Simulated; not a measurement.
**Molecular dynamics of C3H11AlSi (part 1 of 2)**

C3H11AlSi, computed with RKS PBE-d4/6-31G*.

The geometry comes from this level: PBE0-D4/def2-TZVP.

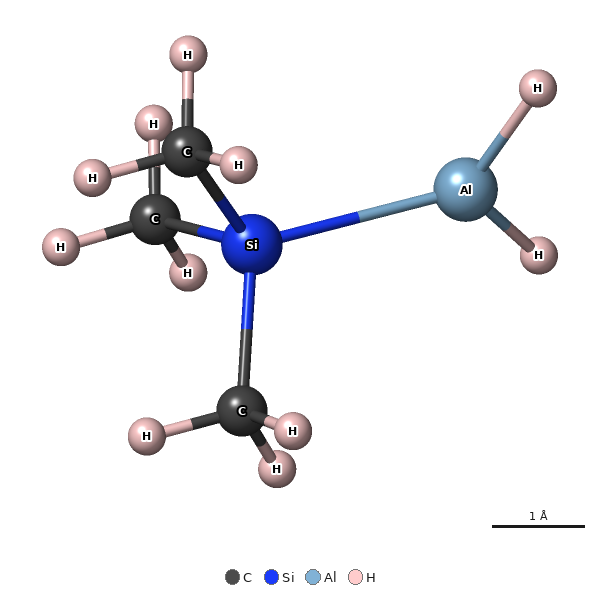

Fig. 1: The input geometry (ball-and-stick view, seen at a tilt). Sticks mark near contacts. Bond lengths as drawn: Al–H 1.60 Å, Al–Si 2.47 Å, C–H 1.09 Å and C–Si 1.88 to 1.89 Å.

Input file:
```yaml
crystal:
  periodic: [false, false, false]
  atoms:
    - {symbol: C, position_ang: [-0.678940, 0.620703, -1.631209]}
    - {symbol: Si, position_ang: [-0.010831, -0.017687, 0.014073]}
    - {symbol: C, position_ang: [1.688276, 0.755404, 0.291160]}
    - {symbol: C, position_ang: [0.194480, -1.886032, -0.107339]}
    - {symbol: Al, position_ang: [-1.534491, 0.623336, 1.849905]}
    - {symbol: H, position_ang: [0.014392, 0.371358, -2.440918]}
    - {symbol: H, position_ang: [-1.647311, 0.176338, -1.875137]}
    - {symbol: H, position_ang: [-0.802111, 1.706532, -1.618595]}
    - {symbol: H, position_ang: [2.153217, 0.392917, 1.211566]}
    - {symbol: H, position_ang: [1.626928, 1.844797, 0.353060]}
    - {symbol: H, position_ang: [2.355658, 0.504032, -0.539455]}
    - {symbol: H, position_ang: [-0.761207, -2.381090, -0.297124]}
    - {symbol: H, position_ang: [0.874832, -2.144925, -0.924799]}
    - {symbol: H, position_ang: [0.605166, -2.303198, 0.815554]}
    - {symbol: H, position_ang: [-1.873430, 2.158166, 2.129901]}
    - {symbol: H, position_ang: [-2.227627, -0.443450, 2.813560]}
basis:
  gaussian: {orbitals: "6-31G*"}
hamiltonian: {xc: {name: PBE}, dispersion: d4}
md: {timestep: 1 fs, n_steps: 20, ensemble: nve, temperature: 700, initial_velocities: maxwell_boltzmann, seed: 867}
```

Run on 4 threads of Arm Neoverse V2, 23 GiB of memory available, shared host.

Run as:
```bash
dft run in.yaml --threads 4 --pin off --events-out ev --progress --plain --max-ram 11315MiB
```

Log:
```
Functional definition: PBE
  name "PBE"
  cite "Perdew, Burke & Ernzerhof, Phys. Rev. Lett. 77, 3865 (1996) doi:10.1103/PhysRevLett.77.3865"
  parent pbe
  parameter kappa = 0.804
  parameter beta = 0.06672455060314922
  exchange = pbe_x(kappa = kappa, mu = beta*pi^2/3)
  correlation = pbe_c(beta = beta)
1403 factors; their error is unknown
mean field evaluation 1: about -17735.5566 eV, gradient 8.1e1 eV
mean field evaluation 2: about -17691.8036 eV, gradient 1.3e2 eV
mean field evaluation 4: about -17751.3599 eV, gradient 7.8e0 eV
mean field evaluation 8: about -17751.5276 eV, gradient 2.5e-1 eV
mean field evaluation 16: about -17751.4373 eV, gradient 4.0e-4 eV
mean field -17751.43734554 eV, -652.3532900923 hartree, gradient 6.4e-5 eV, S^2 0.000000; 0 other end points of the search recorded, 0 dependent functions left out
the calculation of the forces begins
reference -17751.43739042 eV, -652.3532917413 hartree; 28, 28 occupied and 77, 77 virtual orbitals, 1403 factors
md step     0: t =     0.00 fs  T =   700.0 K  F+E_penalty+E_count = -17751.78927591 eV  E_kin = 1.266748 eV  conserved = -17750.52252792 eV  (27 SCF iters)
these checks for a lower state are left out or cut short: starts, cluster_reference, orbital_swaps, neighbouring_geometries, increment
1403 factors; their error is unknown
mean field -17751.31848518 eV, -652.3489220546 hartree, gradient 2.6e-5 eV, S^2 0.000000; 0 other end points of the search recorded, 0 dependent functions left out
[... from here on the field's lines of each further geometry are left out, up to the last ...]
md step     1: t =     1.00 fs  T =   640.3 K  F+E_penalty+E_count = -17751.67073575 eV  E_kin = 1.158740 eV  conserved = -17750.51199613 eV  (27 SCF iters, 3 dispersion substeps)
md step     2: t =     2.00 fs  T =   510.4 K  F+E_penalty+E_count = -17751.41829349 eV  E_kin = 0.923676 eV  conserved = -17750.49461763 eV  (29 SCF iters, 3 dispersion substeps)
md step     3: t =     3.00 fs  T =   434.5 K  F+E_penalty+E_count = -17751.27925600 eV  E_kin = 0.786220 eV  conserved = -17750.49303642 eV  (29 SCF iters, 3 dispersion substeps)
md step     4: t =     4.00 fs  T =   436.0 K  F+E_penalty+E_count = -17751.28954242 eV  E_kin = 0.789017 eV  conserved = -17750.50052510 eV  (29 SCF iters, 3 dispersion substeps)
md step     5: t =     5.00 fs  T =   461.1 K  F+E_penalty+E_count = -17751.33986700 eV  E_kin = 0.834508 eV  conserved = -17750.50535935 eV  (29 SCF iters, 3 dispersion substeps)
md step     6: t =     6.00 fs  T =   461.0 K  F+E_penalty+E_count = -17751.34346602 eV  E_kin = 0.834277 eV  conserved = -17750.50918891 eV  (29 SCF iters, 3 dispersion substeps)
md step     7: t =     7.00 fs  T =   407.6 K  F+E_penalty+E_count = -17751.24594076 eV  E_kin = 0.737571 eV  conserved = -17750.50836954 eV  (29 SCF iters, 3 dispersion substeps)
md step     8: t =     8.00 fs  T =   326.4 K  F+E_penalty+E_count = -17751.08559334 eV  E_kin = 0.590682 eV  conserved = -17750.49491165 eV  (29 SCF iters, 3 dispersion substeps)
md step     9: t =     9.00 fs  T =   320.8 K  F+E_penalty+E_count = -17751.06762790 eV  E_kin = 0.580497 eV  conserved = -17750.48713049 eV  (29 SCF iters, 3 dispersion substeps)
md step    10: t =    10.00 fs  T =   432.5 K  F+E_penalty+E_count = -17751.28857811 eV  E_kin = 0.782739 eV  conserved = -17750.50583910 eV  (29 SCF iters, 3 dispersion substeps)
md step    11: t =    11.00 fs  T =   534.6 K  F+E_penalty+E_count = -17751.48809511 eV  E_kin = 0.967367 eV  conserved = -17750.52072819 eV  (29 SCF iters, 3 dispersion substeps)
md step    12: t =    12.00 fs  T =   514.7 K  F+E_penalty+E_count = -17751.44312287 eV  E_kin = 0.931396 eV  conserved = -17750.51172682 eV  (28 SCF iters, 3 dispersion substeps)
md step    13: t =    13.00 fs  T =   425.0 K  F+E_penalty+E_count = -17751.26530245 eV  E_kin = 0.769061 eV  conserved = -17750.49624189 eV  (30 SCF iters, 3 dispersion substeps)
md step    14: t =    14.00 fs  T =   373.7 K  F+E_penalty+E_count = -17751.17104305 eV  E_kin = 0.676223 eV  conserved = -17750.49482012 eV  (29 SCF iters, 3 dispersion substeps)
md step    15: t =    15.00 fs  T =   383.1 K  F+E_penalty+E_count = -17751.19396891 eV  E_kin = 0.693350 eV  conserved = -17750.50061864 eV  (29 SCF iters, 3 dispersion substeps)
md step    16: t =    16.00 fs  T =   413.0 K  F+E_penalty+E_count = -17751.25138286 eV  E_kin = 0.747383 eV  conserved = -17750.50399980 eV  (29 SCF iters, 3 dispersion substeps)
md step    17: t =    17.00 fs  T =   427.3 K  F+E_penalty+E_count = -17751.28065225 eV  E_kin = 0.773183 eV  conserved = -17750.50746905 eV  (29 SCF iters, 3 dispersion substeps)
md step    18: t =    18.00 fs  T =   398.8 K  F+E_penalty+E_count = -17751.23051498 eV  E_kin = 0.721683 eV  conserved = -17750.50883173 eV  (29 SCF iters, 3 dispersion substeps)
md step    19: t =    19.00 fs  T =   333.2 K  F+E_penalty+E_count = -17751.10228778 eV  E_kin = 0.602923 eV  conserved = -17750.49936499 eV  (29 SCF iters, 3 dispersion substeps)
the calculation of the forces begins
reference -17750.70506704 eV, -652.3263793537 hartree; 28, 28 occupied and 77, 77 virtual orbitals, 1403 factors
1403 factors; their error is unknown
mean field evaluation 192: about -17750.7050 eV, gradient 5.1e-2 eV
mean field -17750.70502155 eV, -652.3263776820 hartree, gradient 9.1e-6 eV, S^2 0.000000; 1 other end points of the search recorded, 0 dependent functions left out
the calculation of the forces begins
reference -17750.70506704 eV, -652.3263793537 hartree; 28, 28 occupied and 77, 77 virtual orbitals, 1403 factors
md step    20: t =    20.00 fs  T =   308.6 K  F+E_penalty+E_count = -17751.04788405 eV  E_kin = 0.558451 eV  conserved = -17750.48943273 eV  (30 SCF iters, 3 dispersion substeps)
```

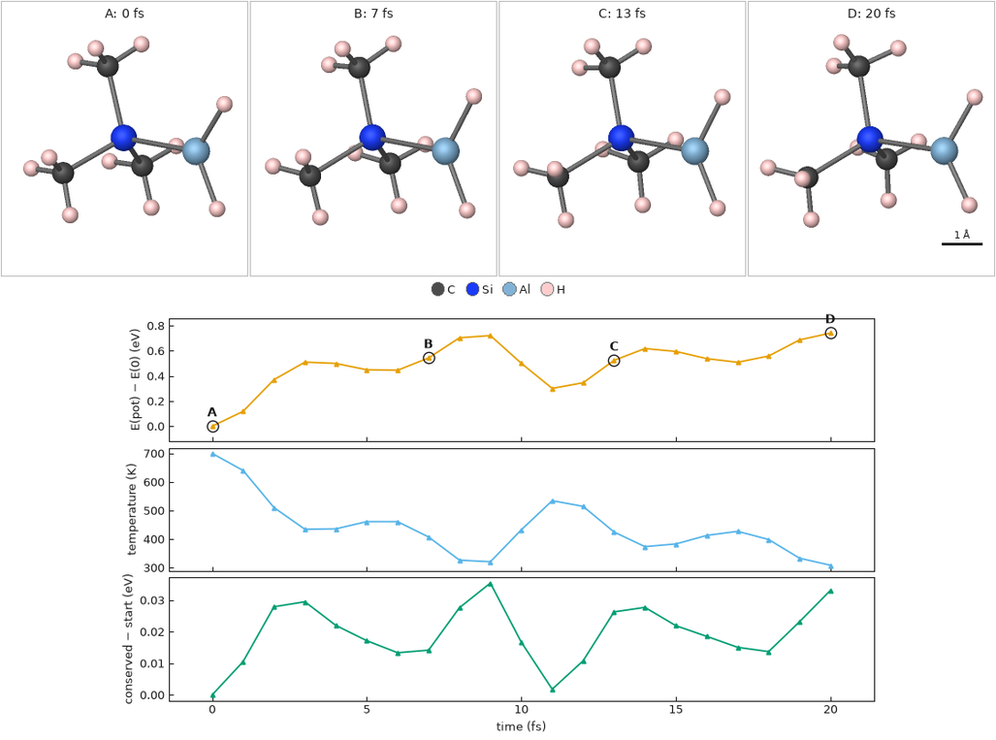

Fig. 2: Frames of the molecular dynamics (ball-and-stick, seen at a tilt) above the curves, on which the letters mark them. The trajectory kept here has 21 frames over 20 fs. The temperature starts at 700 K, ranges from 309 to 700 K and averages 413 K over the second half. The potential energy ends 0.741 eV above its first value. The conserved quantity stays within 0.035 eV. After an unweighted best fit of the last frame on the first, the root-mean-square displacement is 0.33 Å, and H9 has moved furthest (0.63 Å).

```
Total energy: -17751.04792954 eV, -652.3389793182 hartree
Atom 0 at    -0.646609     0.445946    -1.703967 Å, force     1.426232     2.131160     1.586441 eV/Å
Atom 1 at     0.016794     0.022691     0.048926 Å, force     0.461322     0.112939    -0.218209 eV/Å
Atom 2 at     1.775521     0.858001     0.318196 Å, force     0.673533     0.126609     1.625838 eV/Å
Atom 3 at     0.060455    -1.878397    -0.239555 Å, force    -1.118247     0.245909     1.293461 eV/Å
Atom 4 at    -1.545290     0.619387     1.925429 Å, force     0.021660    -0.219932    -0.601639 eV/Å
Atom 5 at    -0.058189     0.030915    -2.449488 Å, force     2.119672    -1.492255    -1.504890 eV/Å
Atom 6 at    -1.558368     0.058432    -1.957659 Å, force    -3.227492    -1.172570    -0.152749 eV/Å
Atom 7 at    -0.642111     1.473663    -2.047356 Å, force    -0.232842     0.989771     0.409105 eV/Å
Atom 8 at     2.096980     0.961100     1.451703 Å, force    -0.528813    -0.742778    -1.760312 eV/Å
Atom 9 at     1.747527     1.921544     0.064691 Å, force    -0.434874     0.426378    -0.410816 eV/Å
Atom 10 at     2.658430     0.479167    -0.262775 Å, force    -0.595807    -0.232984     0.360581 eV/Å
Atom 11 at    -1.005326    -2.251088    -0.282393 Å, force     0.740065     0.251648    -0.148350 eV/Å
Atom 12 at     0.541329    -2.015240    -1.185868 Å, force     0.425312    -0.371413    -1.019439 eV/Å
Atom 13 at     0.568433    -2.480206     0.516984 Å, force     0.220946    -0.128299     0.261216 eV/Å
Atom 14 at    -1.961831     2.089433     2.416529 Å, force     0.084179     0.064657     0.094422 eV/Å
Atom 15 at    -2.376821    -0.636665     2.490839 Å, force    -0.034846     0.011159     0.185340 eV/Å
Dipole moment:     0.175228     0.006203    -0.132529 e Å
```

Trajectory as extended XYZ (Å, eV, eV/Å), 21 frames, from step=0 to step=20:
```
16
Properties=species:S:1:pos:R:3:forces:R:3 step=0 time_fs=0.0 energy=-17751.78928 temperature=700.0
C    -0.6789    0.6207   -1.6312   -0.0199   0.0105   0.0204
Si   -0.0108   -0.0177    0.0141   -0.2296   0.0719   0.2768
C     1.6883    0.7554    0.2912   -0.0167   0.0112   0.0241
C     0.1945   -1.8860   -0.1073   -0.0063   0.0083   0.0073
Al   -1.5345    0.6233    1.8499    0.1496  -0.0619  -0.1809
H     0.0144    0.3714   -2.4409    0.2173  -0.0779  -0.2686
H    -1.6473    0.1763   -1.8751   -0.3134  -0.1359  -0.0986
H    -0.8021    1.7065   -1.6186   -0.0438   0.3514  -0.0120
H     2.1532    0.3929    1.2116    0.1693  -0.1085   0.2931
H     1.6269    1.8448    0.3531   -0.0031   0.3538   0.0204
H     2.3557    0.5040   -0.5395    0.2235  -0.0779  -0.2636
H    -0.7612   -2.3811   -0.2971   -0.3021  -0.1744  -0.0618
H     0.8748   -2.1449   -0.9248    0.2195  -0.1005  -0.2628
H     0.6052   -2.3032    0.8156    0.1329  -0.1493   0.2924
H    -1.8734    2.1582    2.1299   -0.0635   0.2245   0.0582
H    -2.2276   -0.4435    2.8136   -0.1140  -0.1453   0.1556
16
Properties=species:S:1:pos:R:3:forces:R:3 step=1 time_fs=1.0 energy=-17751.67074 temperature=640.3
C    -0.6758    0.6135   -1.6363   -0.5020  -0.6733  -0.7565
Si   -0.0098   -0.0197    0.0155   -0.1427   0.3614   0.2316
C     1.6997    0.7637    0.2937   -1.1668   0.8372  -1.1350
C     0.1811   -1.8785   -0.1120    1.1970  -0.0879  -0.3229
Al   -1.5352    0.6240    1.8547    0.1044  -0.1492  -0.1495
H     0.0651    0.3213   -2.4492   -0.7772   0.3499   0.5345
H    -1.6964    0.1527   -1.8644    1.0593   0.4197   0.0487
H    -0.8048    1.7065   -1.6113    0.0677   0.0669  -0.1839
H     2.1167    0.3999    1.1857    0.8430  -0.4778   1.7791
H     1.6112    1.8680    0.3278    0.1345  -0.1822   0.0833
H     2.3791    0.4948   -0.5068    0.3920  -0.1101  -0.6094
H    -0.7514   -2.3716   -0.3103   -0.9252  -0.4783  -0.0925
H     0.8671   -2.1372   -0.9567   -0.1766   0.0945   0.2897
H     0.6170   -2.3007    0.8039    0.0144  -0.1239   0.1238
H    -1.8739    2.1639    2.1321   -0.0650   0.1529   0.0778
H    -2.2360   -0.4796    2.7929   -0.0567   0.0002   0.0812
16
Properties=species:S:1:pos:R:3:forces:R:3 step=2 time_fs=2.0 energy=-17751.41829 temperature=510.4
C    -0.6730    0.6058   -1.6420   -0.7500  -1.0188  -1.0574
Si   -0.0087   -0.0217    0.0171   -0.0743   0.6386   0.1677
C     1.7102    0.7727    0.2954   -1.8308   1.3476  -1.9894
C     0.1687   -1.8710   -0.1169    1.9843  -0.3035  -0.5206
Al   -1.5360    0.6246    1.8594    0.0475  -0.2276  -0.1104
H     0.1083    0.2746   -2.4523   -1.4588   0.6926   0.9835
H    -1.7354    0.1331   -1.8533    1.8970   0.7360   0.0693
H    -0.8068    1.7070   -1.6058    0.1676  -0.2332  -0.3353
H     2.0883    0.4023    1.1768    1.1892  -0.6623   2.7171
H     1.5968    1.8895    0.3033    0.2794  -0.6319   0.1653
H     2.4063    0.4845   -0.4801    0.4125  -0.0854  -0.7293
H    -0.7504   -2.3667   -0.3244   -1.2271  -0.6255  -0.0728
H     0.8577   -2.1285   -0.9858   -0.4488   0.2319   0.6978
H     0.6290   -2.2993    0.7934   -0.1333  -0.0772  -0.0825
H    -1.8751    2.1711    2.1351   -0.0612   0.0626   0.0915
H    -2.2449   -0.5158    2.7730    0.0068   0.1560   0.0055
16
Properties=species:S:1:pos:R:3:forces:R:3 step=3 time_fs=3.0 energy=-17751.27926 temperature=434.5
C    -0.6708    0.5973   -1.6485   -0.8351  -1.1091  -0.9851
Si   -0.0077   -0.0234    0.0187   -0.0283   0.9021   0.1027
C     1.7192    0.7827    0.2954   -1.7154   1.0889  -1.8042
C     0.1579   -1.8638   -0.1222    2.1178  -0.6903  -0.6439
Al   -1.5367    0.6251    1.8642   -0.0081  -0.2913  -0.0785
H     0.1376    0.2346   -2.4460   -1.8086   0.9098   1.1120
H    -1.7563    0.1205   -1.8414    2.2592   0.8463   0.0103
H    -0.8072    1.7054   -1.6034    0.2485  -0.4618  -0.4523
H     2.0713    0.3984    1.1939    0.9840  -0.3558   2.3560
H     1.5851    1.9049    0.2804    0.4015  -0.8645   0.2493
H     2.4375    0.4734   -0.4603    0.2472   0.0138  -0.5961
H    -0.7612   -2.3678   -0.3392   -1.0443  -0.5137   0.0413
H     0.8441   -2.1177   -1.0082   -0.5588   0.2946   0.8967
H     0.6397   -2.2987    0.7822   -0.2719  -0.0389  -0.2509
H    -1.8768    2.1790    2.1389   -0.0542  -0.0350   0.1011
H    -2.2538   -0.5505    2.7532    0.0664   0.3049  -0.0584
16
Properties=species:S:1:pos:R:3:forces:R:3 step=4 time_fs=4.0 energy=-17751.28954 temperature=436.0
C    -0.6693    0.5879   -1.6558   -0.7988  -1.0262  -0.6526
Si   -0.0067   -0.0248    0.0203   -0.0008   1.1480   0.0558
C     1.7269    0.7936    0.2940   -1.1105   0.1815  -0.8247
C     0.1488   -1.8572   -0.1281    1.6892  -1.1669  -0.7103
Al   -1.5374    0.6255    1.8688   -0.0524  -0.3380  -0.0639
H     0.1496    0.2032   -2.4290   -1.8557   0.9910   0.9830
H    -1.7555    0.1160   -1.8295    2.2221   0.7870  -0.0940
H    -0.8053    1.6993   -1.6054    0.3057  -0.5630  -0.5270
H     2.0637    0.3911    1.2336    0.4836   0.2957   1.0404
H     1.5772    1.9120    0.2598    0.4785  -0.8367   0.3164
H     2.4711    0.4624   -0.4462   -0.0528   0.1680  -0.2980
H    -0.7819   -2.3738   -0.3537   -0.4996  -0.1971   0.2273
H     0.8250   -2.1040   -1.0220   -0.5093   0.2825   0.8736
H     0.6478   -2.2984    0.7685   -0.3678  -0.0299  -0.3320
H    -1.8790    2.1864    2.1437   -0.0461  -0.1288   0.1084
H    -2.2620   -0.5823    2.7328    0.1147   0.4331  -0.1023
16
Properties=species:S:1:pos:R:3:forces:R:3 step=5 time_fs=5.0 energy=-17751.33987 temperature=461.1
C    -0.6684    0.5776   -1.6636   -0.6304  -0.7634  -0.0905
Si   -0.0057   -0.0258    0.0220    0.0152   1.3684   0.0369
C     1.7336    0.8047    0.2919   -0.4769  -0.9248   0.1933
C     0.1411   -1.8514   -0.1345    0.9695  -1.5674  -0.6699
Al   -1.5381    0.6258    1.8735   -0.0796  -0.3674  -0.0718
H     0.1438    0.1814   -2.4027   -1.5849   0.9132   0.6081
H    -1.7334    0.1191   -1.8185    1.7637   0.5531  -0.2309
H    -0.8004    1.6878   -1.6125    0.3363  -0.5139  -0.5581
H     2.0607    0.3866    1.2833    0.0495   0.8999  -0.3276
H     1.5739    1.9111    0.2423    0.4994  -0.5624   0.3537
H     2.5041    0.4531   -0.4349   -0.3827   0.3305   0.0281
H    -0.8075   -2.3817   -0.3659    0.1253   0.1705   0.4148
H     0.8011   -2.0876   -1.0275   -0.3118   0.2013   0.6296
H     0.6524   -2.2985    0.7516   -0.4010  -0.0593  -0.3077
H    -1.8817    2.1927    2.1495   -0.0384  -0.2093   0.1148
H    -2.2692   -0.6099    2.7115    0.1469   0.5310  -0.1227
16
Properties=species:S:1:pos:R:3:forces:R:3 step=6 time_fs=6.0 energy=-17751.34347 temperature=461.0
C    -0.6681    0.5668   -1.6716   -0.2834  -0.2302   0.7382
Si   -0.0047   -0.0263    0.0237    0.0257   1.5538   0.0424
C     1.7400    0.8150    0.2900   -0.0348  -1.9256   0.9044
C     0.1341   -1.8470   -0.1415    0.1909  -1.7698  -0.4746
Al   -1.5388    0.6260    1.8781   -0.0875  -0.3804  -0.1041
H     0.1228    0.1683   -2.3705   -0.9324   0.6318  -0.0446
H    -1.6944    0.1274   -1.8097    0.7758   0.1070  -0.3992
H    -0.7923    1.6714   -1.6249    0.3378  -0.3199  -0.5502
H     2.0582    0.3908    1.3298   -0.1979   1.2630  -1.2831
H     1.5754    1.9049    0.2282    0.4644  -0.1060   0.3542
H     2.5335    0.4469   -0.4234   -0.6426   0.4532   0.2721
H    -0.8318   -2.3880   -0.3741    0.6110   0.4620   0.5442
H     0.7742   -2.0692   -1.0270    0.0104   0.0641   0.1850
H     0.6532   -2.2991    0.7319   -0.3660  -0.1259  -0.1867
H    -1.8847    2.1970    2.1565   -0.0324  -0.2699   0.1214
H    -2.2749   -0.6325    2.6890    0.1610   0.5927  -0.1194
```

The run behind this (16 atoms in its input) took 33 s (wall time) on 4 threads of Arm Neoverse V2. The machine was shared, so the time is rough. The program was a development build.
